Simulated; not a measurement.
# CrPdO₂: spin-wave dispersion

CrPdO₂ in the trigonal space group R3̄m, with a = 2.944 Å and c = 18.058 Å. Magnons computed with PBEsol with a Hubbard term (U − J = 3.5 eV on Cr, a chosen value on which the result depends), from exchange couplings between the atomic moments.

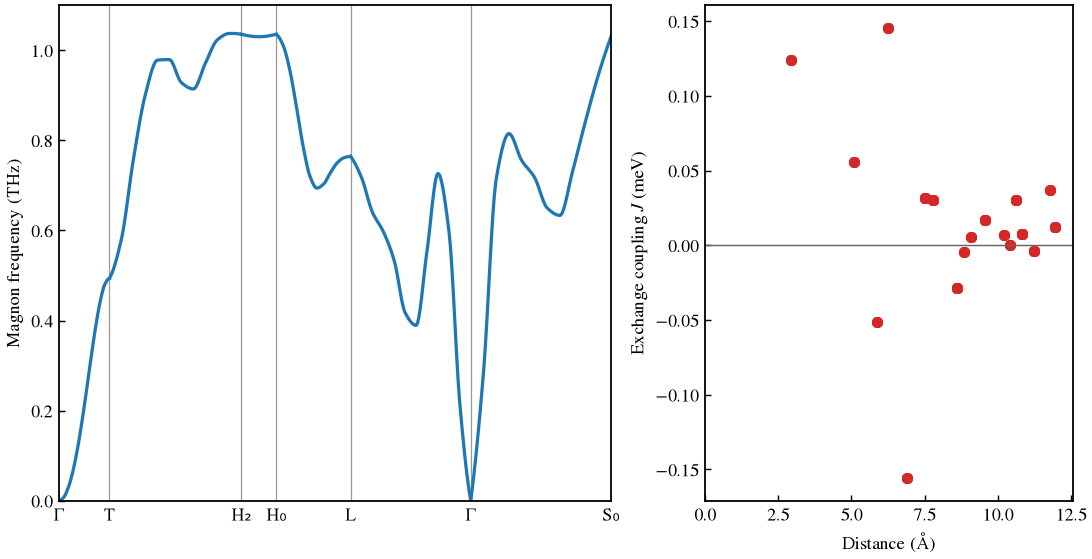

The order computed is ferromagnetic, with moments of 2.45 μB on Cr. It is the lowest of the few orders that were tried for this material, which needn't be the order found in nature. The one branch reaches up to 1.04 THz, between H₂ and T, about 9 % of the way from H₂. From Γ towards T the energy starts as the square of the wavevector, as it should in a ferromagnet. The right-hand panel shows the strongest couplings. The largest, −0.2 meV between Cr atoms 6.91 Å apart, favours antiparallel moments. Energies are minus the sum of J e·e′ over all pairs, each counted twice, with unit vectors e. The calculation is adiabatic: no gap from magnetic anisotropy, and no damping, which in a metal can wash out the upper branches.

The run (SCF, exchange couplings and bands, from a saved state, PBEsol+U, spin-polarised, CrPdO2, 4 atoms, k-mesh 10×10×10, cutoff 420 eV) took 2.6 min on 4 threads of Intel Xeon Platinum 8488C (Sapphire Rapids), shared host. The earlier runs whose files it reads are not counted.
